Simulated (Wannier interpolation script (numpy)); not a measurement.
# The intrinsic spin Hall effect of HfC

HfC (space group Fm3̄m, No. 225); a = 4.650 Å. The run is a PBE calculation with spin–orbit coupling in Quantum ESPRESSO; Wannier functions (5 × 5 × 5 k-points) carry it to the 95 × 95 × 95 points of the sum, with Fermi occupations at 300 K. The component σ^z_xy gives the flow along x of spin along z when the field points along y; the unit is (ħ/e) S/cm, and numbers given in ħ/2e are twice as large. In this cubic crystal one number holds for every such set of perpendicular axes, up to the sign.

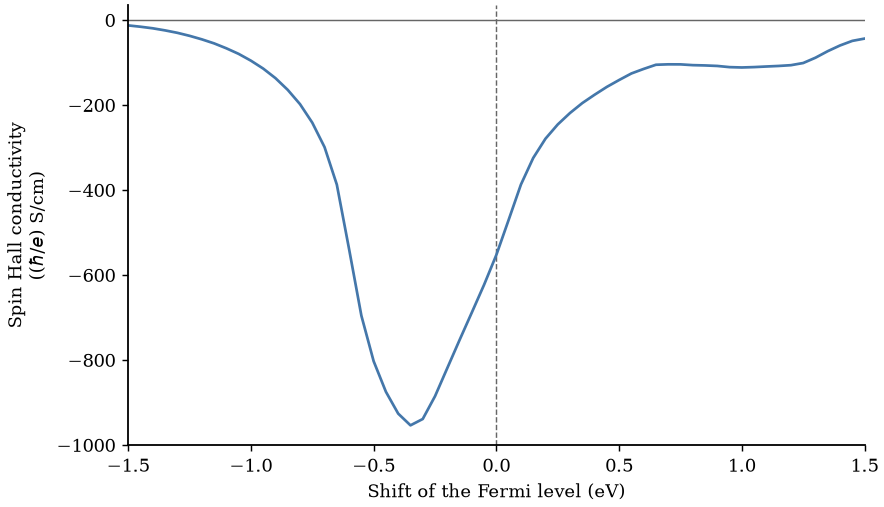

**How large is the spin Hall conductivity at the Fermi level?** −552 (ħ/e) S/cm.

**Does the sign change within the plot, and where?** No.

**Would a small change of filling matter?** Yes: within ±0.1 eV the value runs from −688 to −387 (ħ/e) S/cm.

Other potentials or Wannier functions can move such values by a tenth or more. Small kinks in the curve can come from the finite mesh. The horizontal axis shifts the Fermi level through fixed bands, a rough stand-in for doping or alloying. Impurity scattering (skew scattering, side jump) isn't included.

Measured cost of this study's runs, whether or not they are used above (PBE, spin-orbit, HfC, 2 atoms, cutoff 952.4 eV), on shared hosts:

| program | run | k-mesh | hardware | wall time |
| --- | --- | --- | --- | --- |
| Quantum ESPRESSO's pw.x | SCF | 8×8×8 | 2 MPI ranks of Arm Neoverse V2 | 32 s |
| Quantum ESPRESSO's pw.x | states at fixed density | 5×5×5 | 2 MPI ranks of Arm Neoverse V2 | 3.1 min |
| Wannier interpolation script | sums over meshes up to 95×95×95 | 5×5×5 | 2 threads of Arm Neoverse V2 | 40 s |

Each time is that of one step. Some steps read the files of earlier runs, which need not all be listed here.
